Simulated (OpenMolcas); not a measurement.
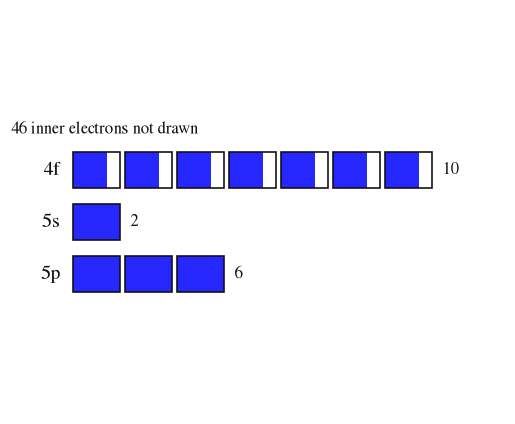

The outer shells of the leading configuration of the lowest level: a box for each of the 2l + 1 orbitals, shaded by the share of the shell that is filled, with the electron count at the right.

## Multiconfigurational calculation for Dy²⁺ (part 1 of 2)

Dy²⁺, among 12 point charges of −0.5 e at 2.5 Å, cuboctahedron (Oh), whose field is part of the energies. Computed at this level: state-averaged CASSCF, active space 10 electrons in the shell 4f, basis ANO-RCC-VDZP, DKH2 scalar Hamiltonian, spin-orbit coupling by RASSI with atomic mean-field integrals (OpenMolcas).

The input:
```
&GATEWAY
Coord
1

Dy 0.0 0.0 0.0
Basis=ANO-RCC-VDZP
Group=XYZ
NoMove
AngMom=0.0 0.0 0.0
AMFI
XField
6 Angstrom 0
1.767767 1.767767 0.000000 -0.500000
1.767767 -1.767767 0.000000 -0.500000
0.000000 1.767767 1.767767 -0.500000
0.000000 1.767767 -1.767767 -0.500000
1.767767 0.000000 1.767767 -0.500000
1.767767 0.000000 -1.767767 -0.500000
&SEWARD
&RASSCF
FileOrb=start.orb
Symmetry=1
Spin=5
nActEl=10 0 0
Inactive=15 12
Ras2=0 7
CIRoot=35 35 1
SDav=35
CIMx=300
Iter=120 100
PrWF=0.3
OrbListing=Nothing
MaxOrb=0
>>> COPY $Project.JobIph JOB001
&RASSCF
FileOrb=start.orb
Symmetry=1
Spin=3
nActEl=10 0 0
Inactive=15 12
Ras2=0 7
CIRoot=162 162 1
SDav=210
CIMx=300
Iter=120 100
PrWF=0.3
OrbListing=Nothing
MaxOrb=0
CIOnly
>>> COPY $Project.JobIph JOB002
&RASSCF
FileOrb=start.orb
Symmetry=1
Spin=1
nActEl=10 0 0
Inactive=15 12
Ras2=0 7
CIRoot=162 162 1
SDav=196
CIMx=300
Iter=120 100
PrWF=0.3
OrbListing=Nothing
MaxOrb=0
CIOnly
>>> COPY $Project.JobIph JOB003
&RASSI
NrOfJobIphs=3 32 106 31
1 2 3 4 5 6 7 8 9 10 11 12 13 14 15 16 17 18 19 20 21 22 23 24 25 26 27
28 29 30 31 32
1 2 3 4 5 6 7 8 9 10 11 12 13 14 15 16 17 18 19 20 21 22 23 24 25 26 27
28 29 30 31 32 33 34 35 36 37 38 39 40 41 42 43 44 45 46 47 48 49 50 51
52 53 54 55 56 57 58 59 60 61 62 63 64 65 66 67 68 69 70 71 72 73 74 75
76 77 78 79 80 81 82 83 84 85 86 87 88 89 90 91 92 93 94 95 96 97 98 99
100 101 102 103 104 105 106
1 2 3 4 5 6 7 8 9 10 11 12 13 14 15 16 17 18 19 20 21 22 23 24 25 26 27
28 29 30 31
IphNames
JOB001
JOB002
JOB003
EJob
SpinOrbit
DIPRint=1.0
SOCoupling=1000.0
Subsets=2
Property=9
'ANGMOM' 1 'ANGMOM' 2 'ANGMOM' 3 'MLTPL  1' 1 'MLTPL  1' 2 'MLTPL  1' 3
'AMFI' 1 'AMFI' 2 'AMFI' 3
SOProperty=3
'ANGMOM' 1 'ANGMOM' 2 'ANGMOM' 3
```

The file start.orb holds starting orbitals from an earlier step. A driver script formed the levels outside the program, from RASSI's spin-orbit matrix and the active-space energies, averaged over the components of each term or state.

Hardware: 1 CPU thread, shared host.

Command:
```bash
OMP_NUM_THREADS=1 MOLCAS_MEM=2252 MOLCAS_PROJECT=a pymolcas a.inp > a.log  # once for each step of the input, in one work folder
```

The program's output (extracts):
```
--- SEWARD ---
Basis set label: DY.ANO-RCC...7S6P4D2F1G.

      Electronic valence basis set:
      ------------------
      Associated Effective Charge  66.000000 au
      Associated Actual Charge     66.000000 au
      Nuclear Model: Point charge

      Shell  nPrim  nBasis  Cartesian Spherical Contaminant
         s      25       7        X
         p      22       6        X
         d      15       4                 X
         f      11       2                 X
         g       4       1                 X
                  Relativistic Douglas-Kroll-Hess integrals:
                    - DKH order of Hamiltonian: 2
                    - DKH order of Properties : 0
                  Atomic mean-field integrals
--- RASSCF ---
Wave function specifications:
      -----------------------------

      Number of closed shell electrons          54
      Number of electrons in active shells      10
      Max number of holes in RAS1 space          0
      Max nr of electrons in RAS3 space          0
      Number of inactive orbitals               27
      Number of active orbitals                  7
      Number of secondary orbitals              34
      Spin quantum number                      2.0
      State symmetry                             1
Orbital specifications:
      -----------------------

      Symmetry species                           1   2
                                                ag  au
      Frozen orbitals                            0   0
      Inactive orbitals                         15  12
      Active orbitals                            0   7
      RAS1 orbitals                              0   0
      RAS2 orbitals                              0   7
      RAS3 orbitals                              0   0
      Secondary orbitals                        21  13
      Deleted orbitals                           0   0
      Number of basis functions                 36  32
      Number of CSFs                            35
      Number of root(s) required                35
      Iter CI   SX   CI       RASSCF       Energy    max ROT     max BLB   max BLB  Level Ln srch  Step   QN
          iter iter root      energy       change     param      element    value   shift minimum  type update
 Nr of preliminary CI iterations:   1
      Total energies have been shifted. Add               -12000.00 au
        1   1    9    0  -148.22257437    0.00E+00  -3.02E-02   16  29 2 -1.11E-01*  0.02   0.00    SX    NO
        2   1    8    0  -148.21763444    4.94E-03*  3.56E-02   18  31 2  1.35E-01*  0.00   0.00    SX    NO
        3   1    9    0  -148.20641662    1.12E-02* -4.43E-02   16  29 2 -1.66E-01*  0.08   0.00    SX    NO
        4   1    8    0  -148.19017326    1.62E-02* -5.34E-02   18  31 2  2.10E-01*  0.00   0.00    SX    NO
        5   1    8    0  -148.17000631    2.02E-02* -3.48E-02   16  29 2 -2.42E-01*  0.14   0.45    SX   YES
        6   1    8    0  -148.23546420   -6.55E-02*  6.20E-03   18  31 2  4.85E-02*  0.00   0.84    QN   YES
        7   1    8    0  -148.23806335   -2.60E-03*  5.29E-04   16  29 2 -3.79E-03*  0.00   0.93    QN   YES
        8   1    6    0  -148.23808206   -1.87E-05* -3.71E-05   14  22 1  1.25E-04*  0.00   1.00    QN   YES
        9   1    6    0  -148.23808208   -2.60E-08*  6.76E-06    9  25 2 -1.18E-05   0.00   1.08    QN   YES
       10   1    4    0  -148.23808208   -3.75E-10  -1.70E-06   10  23 1  1.71E-06   0.00   0.93    QN   YES
      Convergence after 10 iterations
       11   1    4    0  -148.23808208   -1.64E-11  -1.70E-06   12  20 1 -2.37E-07   0.00   0.93    QN   YES
      Natural orbitals and occupation numbers for root  1
      sym 2:   1.165266   1.816812   1.763681   1.294365   1.737984   1.080283   1.141609
      Natural orbitals and occupation numbers for root  2
      sym 2:   1.727187   1.858383   1.195552   1.779003   1.032169   1.141321   1.266386
      Natural orbitals and occupation numbers for root  3
      sym 2:   1.843203   1.733250   1.045094   1.182940   1.270110   1.143018   1.782385
::    RASSCF root number  1 Total energy: -12148.31306115
::    RASSCF root number  2 Total energy: -12148.31306115
::    RASSCF root number  3 Total energy: -12148.31306115
::    RASSCF root number  4 Total energy: -12148.31291995
::    RASSCF root number  5 Total energy: -12148.31290886
::    RASSCF root number  6 Total energy: -12148.31290886
::    RASSCF root number  7 Total energy: -12148.31290886
::    RASSCF root number  8 Total energy: -12148.31283654
::    RASSCF root number  9 Total energy: -12148.31283654
::    RASSCF root number 10 Total energy: -12148.31266755
::    RASSCF root number 11 Total energy: -12148.31266755
::    RASSCF root number 12 Total energy: -12148.31266755
::    RASSCF root number 13 Total energy: -12148.31251571
::    RASSCF root number 14 Total energy: -12148.23817054
::    RASSCF root number 15 Total energy: -12148.23817054
::    RASSCF root number 16 Total energy: -12148.23817054
::    RASSCF root number 17 Total energy: -12148.23813340
::    RASSCF root number 18 Total energy: -12148.23808267
::    RASSCF root number 19 Total energy: -12148.23797721
::    RASSCF root number 20 Total energy: -12148.23797721
::    RASSCF root number 21 Total energy: -12148.23797721
::    RASSCF root number 22 Total energy: -12148.19576598
::    RASSCF root number 23 Total energy: -12148.19546551
::    RASSCF root number 24 Total energy: -12148.19546551
::    RASSCF root number 25 Total energy: -12148.19546551
::    RASSCF root number 26 Total energy: -12148.19525032
::    RASSCF root number 27 Total energy: -12148.19525032
::    RASSCF root number 28 Total energy: -12148.19518744
::    RASSCF root number 29 Total energy: -12148.19518744
::    RASSCF root number 30 Total energy: -12148.19518744
--- RASSCF ---
Wave function specifications:
      -----------------------------

      Number of closed shell electrons          54
      Number of electrons in active shells      10
      Max number of holes in RAS1 space          0
      Max nr of electrons in RAS3 space          0
      Number of inactive orbitals               27
      Number of active orbitals                  7
      Number of secondary orbitals              34
      Spin quantum number                      1.0
      State symmetry                             1
Orbital specifications:
      -----------------------

      Symmetry species                           1   2
                                                ag  au
      Frozen orbitals                            0   0
      Inactive orbitals                         15  12
      Active orbitals                            0   7
      RAS1 orbitals                              0   0
      RAS2 orbitals                              0   7
      RAS3 orbitals                              0   0
      Secondary orbitals                        21  13
      Deleted orbitals                           0   0
      Number of basis functions                 36  32
      Number of CSFs                           210
      Number of root(s) required               162
      Iter CI   SX   CI       RASSCF       Energy    max ROT     max BLB   max BLB  Level Ln srch  Step   QN
          iter iter root      energy       change     param      element    value   shift minimum  type update
 Nr of preliminary CI iterations:   1
        1   1    0    0-12148.13687709    0.00E+00   0.00E+00   18  31 2 -9.08E-03*  0.00   0.00    SX    NO
      Natural orbitals and occupation numbers for root  1
      sym 2:   1.401346   1.463782   1.444060   1.444060   1.401346   1.401346   1.444060
      Natural orbitals and occupation numbers for root  2
      sym 2:   1.401357   1.467247   1.408254   1.422177   1.432021   1.406637   1.462307
      Natural orbitals and occupation numbers for root  3
      sym 2:   1.453989   1.471366   1.407562   1.435731   1.406251   1.416690   1.408411
::    RASSCF root number  1 Total energy: -12148.22421000
::    RASSCF root number  2 Total energy: -12148.22419679
::    RASSCF root number  3 Total energy: -12148.22419679
::    RASSCF root number  4 Total energy: -12148.22419679
::    RASSCF root number  5 Total energy: -12148.22419060
::    RASSCF root number  6 Total energy: -12148.22419060
::    RASSCF root number  7 Total energy: -12148.22419060
::    RASSCF root number  8 Total energy: -12148.22417704
::    RASSCF root number  9 Total energy: -12148.22417704
::    RASSCF root number 10 Total energy: -12148.22415483
::    RASSCF root number 11 Total energy: -12148.22415483
::    RASSCF root number 12 Total energy: -12148.22415483
::    RASSCF root number 13 Total energy: -12148.22412835
::    RASSCF root number 14 Total energy: -12148.22412835
::    RASSCF root number 15 Total energy: -12148.22412835
::    RASSCF root number 16 Total energy: -12148.19948635
::    RASSCF root number 17 Total energy: -12148.19948635
::    RASSCF root number 18 Total energy: -12148.19948581
::    RASSCF root number 19 Total energy: -12148.19948581
::    RASSCF root number 20 Total energy: -12148.19948581
::    RASSCF root number 21 Total energy: -12148.19936487
::    RASSCF root number 22 Total energy: -12148.19936487
::    RASSCF root number 23 Total energy: -12148.19936487
::    RASSCF root number 24 Total energy: -12148.19931634
::    RASSCF root number 25 Total energy: -12148.19931634
::    RASSCF root number 26 Total energy: -12148.19931634
::    RASSCF root number 27 Total energy: -12148.19004903
::    RASSCF root number 28 Total energy: -12148.18996294
::    RASSCF root number 29 Total energy: -12148.18996294
::    RASSCF root number 30 Total energy: -12148.18996294
--- RASSCF ---
Wave function specifications:
      -----------------------------

      Number of closed shell electrons          54
      Number of electrons in active shells      10
      Max number of holes in RAS1 space          0
      Max nr of electrons in RAS3 space          0
      Number of inactive orbitals               27
      Number of active orbitals                  7
      Number of secondary orbitals              34
      Spin quantum number                      0.0
      State symmetry                             1
Orbital specifications:
      -----------------------

      Symmetry species                           1   2
                                                ag  au
      Frozen orbitals                            0   0
      Inactive orbitals                         15  12
      Active orbitals                            0   7
      RAS1 orbitals                              0   0
      RAS2 orbitals                              0   7
      RAS3 orbitals                              0   0
      Secondary orbitals                        21  13
      Deleted orbitals                           0   0
      Number of basis functions                 36  32
      Number of CSFs                           196
      Number of root(s) required               162
      Iter CI   SX   CI       RASSCF       Energy    max ROT     max BLB   max BLB  Level Ln srch  Step   QN
          iter iter root      energy       change     param      element    value   shift minimum  type update
 Nr of preliminary CI iterations:   1
        1   1    0    0-12148.06172685    0.00E+00   0.00E+00   18  31 2 -1.57E-02*  0.00   0.00    SX    NO
      Natural orbitals and occupation numbers for root  1
      sym 2:   1.159674   1.705536   1.294495   1.429020   1.476456   1.179186   1.755633
      Natural orbitals and occupation numbers for root  2
      sym 2:   1.262544   1.705536   1.678404   1.631038   1.127928   1.242963   1.351586
      Natural orbitals and occupation numbers for root  3
      sym 2:   1.171353   1.804576   1.418994   1.315163   1.698666   1.171445   1.419802
::    RASSCF root number  1 Total energy: -12148.17006741
::    RASSCF root number  2 Total energy: -12148.17006741
::    RASSCF root number  3 Total energy: -12148.17005775
::    RASSCF root number  4 Total energy: -12148.17005775
::    RASSCF root number  5 Total energy: -12148.17005775
::    RASSCF root number  6 Total energy: -12148.16992413
::    RASSCF root number  7 Total energy: -12148.16992413
::    RASSCF root number  8 Total energy: -12148.16992413
::    RASSCF root number  9 Total energy: -12148.16992322
::    RASSCF root number 10 Total energy: -12148.16987239
::    RASSCF root number 11 Total energy: -12148.16987239
::    RASSCF root number 12 Total energy: -12148.16987239
::    RASSCF root number 13 Total energy: -12148.16983270
::    RASSCF root number 14 Total energy: -12148.16983270
::    RASSCF root number 15 Total energy: -12148.16975521
::    RASSCF root number 16 Total energy: -12148.16975521
::    RASSCF root number 17 Total energy: -12148.16975521
::    RASSCF root number 18 Total energy: -12148.15381578
::    RASSCF root number 19 Total energy: -12148.15381578
::    RASSCF root number 20 Total energy: -12148.15361642
::    RASSCF root number 21 Total energy: -12148.15361642
::    RASSCF root number 22 Total energy: -12148.15361642
::    RASSCF root number 23 Total energy: -12148.14140318
::    RASSCF root number 24 Total energy: -12148.14140318
::    RASSCF root number 25 Total energy: -12148.14140318
::    RASSCF root number 26 Total energy: -12148.14126854
::    RASSCF root number 27 Total energy: -12148.14126854
::    RASSCF root number 28 Total energy: -12148.14114447
::    RASSCF root number 29 Total energy: -12148.14114447
::    RASSCF root number 30 Total energy: -12148.14114447
```

(Continued in part 2.) Outcome of the run: converged.

Time and hardware: the OpenMolcas run behind this needed 97 s (wall time) on one thread (processor not recorded).
